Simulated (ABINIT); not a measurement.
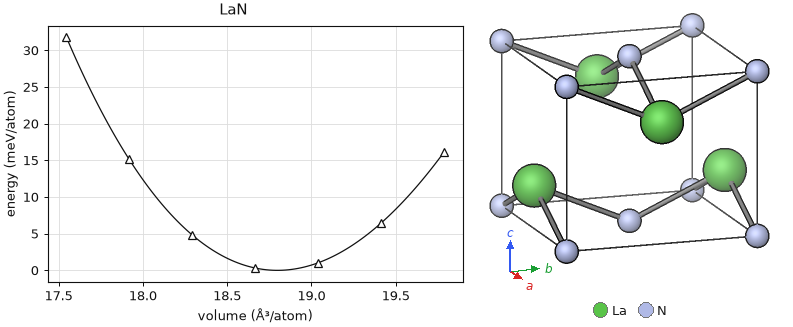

The figure shows the energy against volume for LaN, space group P4/nmm (No. 129). The conventional cell is drawn beside the plot.

Starting cell:
```yaml
crystal:
  lattice:
    - [4.45848, 0.00000, 0.00000]
    - [0.00000, 4.45848, 0.00000]
    - [0.00000, 0.00000, 3.75611]
  atoms:
    - { symbol: La, position: [0.00000, 0.50000, 0.73851] }
    - { symbol: La, position: [0.50000, 0.00000, 0.26149] }
    - { symbol: N, position: [0.00000, 0.00000, 0.00000] }
    - { symbol: N, position: [0.50000, 0.50000, 0.00000] }
```

Computed with ABINIT 10.8.3: plane-wave DFT, no spin polarisation; energies at scaled volumes of the given cell, shape and fractions fixed, counted from the fit's minimum, third-order Birch-Murnaghan fit. Level: PBE.

```tsv
setting	value
k mesh	6×6×7
occupations	Fermi–Dirac
smearing width	0.05 eV
potentials	JTH PAW PBE v2.0
wave cutoff	707.5 eV
program settings	ecut fine grid 1306.15 eV
```

From this curve and the settings, what does the calculation give for the pressure at the same points?

The pressure falls from 8.58 GPa at volume 17.55 Å³/atom to −5.05 GPa at 19.79 Å³/atom, and changes sign near 18.80 Å³/atom.

```json
{"volume (Å³/atom)": "17.55", "pressure (GPa)": "8.58"}
{"volume (Å³/atom)": "17.92", "pressure (GPa)": "5.71"}
{"volume (Å³/atom)": "18.29", "pressure (GPa)": "3.11"}
{"volume (Å³/atom)": "18.67", "pressure (GPa)": "0.75"}
{"volume (Å³/atom)": "19.04", "pressure (GPa)": "-1.37"}
{"volume (Å³/atom)": "19.41", "pressure (GPa)": "-3.30"}
{"volume (Å³/atom)": "19.79", "pressure (GPa)": "-5.05"}
```

Note: pressures at fixed basis lie under the slope of the energies; shape and atomic fractions are frozen while scaling, which makes layered, chain and framework solids too stiff.

The PBE equation of state behind this (4 atoms in its input) took 12 min of wall time on one thread of Arm Neoverse V1. The command was `abinit run.abi > log 2>&1`. The host was shared with other jobs.
